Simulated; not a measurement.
# Br on the N site in Ge₃N₄: how the atoms around it move

Br on the N site in Ge₃N₄, a crystal with space group P6₃/m: neutral, in a supercell of 56 atoms. The atoms were relaxed with PBEsol.

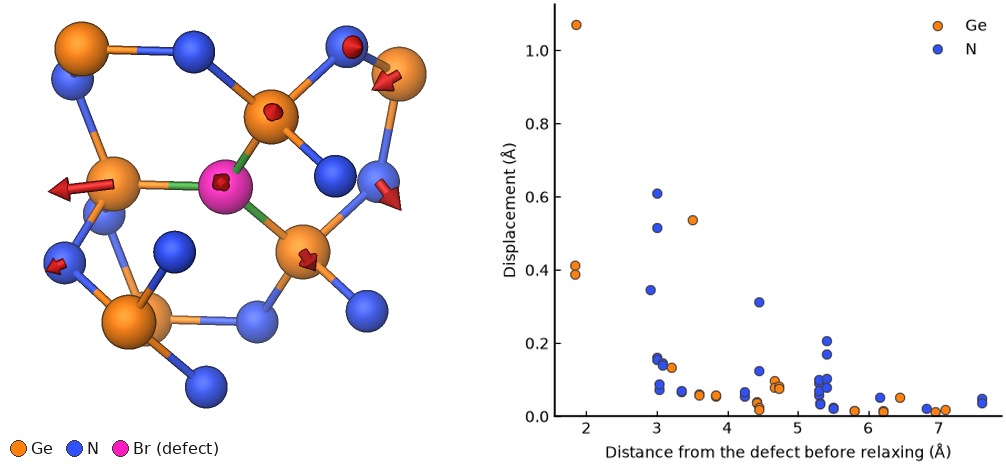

Left: the surroundings of the defect before relaxing, with arrows that show the displacements. Right: how far each other atom moves.

The nearest neighbours of the Br atom are three Ge. Their distance from it grows from 1.84 to 2.49 Å on average. They don't all do so alike: afterwards they lie between 2.38 and 2.70 Å away. Br itself leaves the site's centre by 0.38 Å. The largest displacement of another atom is 1.07 Å; beyond 4.0 Å, half the shortest distance between a defect and its periodic image, no atom moves by more than 0.32 Å.

Cost of the run (relaxation of atoms, PBEsol, Ge24BrN31, 56 atoms, k-mesh 1×1×1, cutoff 420 eV): 2.7 min of wall time on 4 threads of Arm Neoverse V2, shared host.
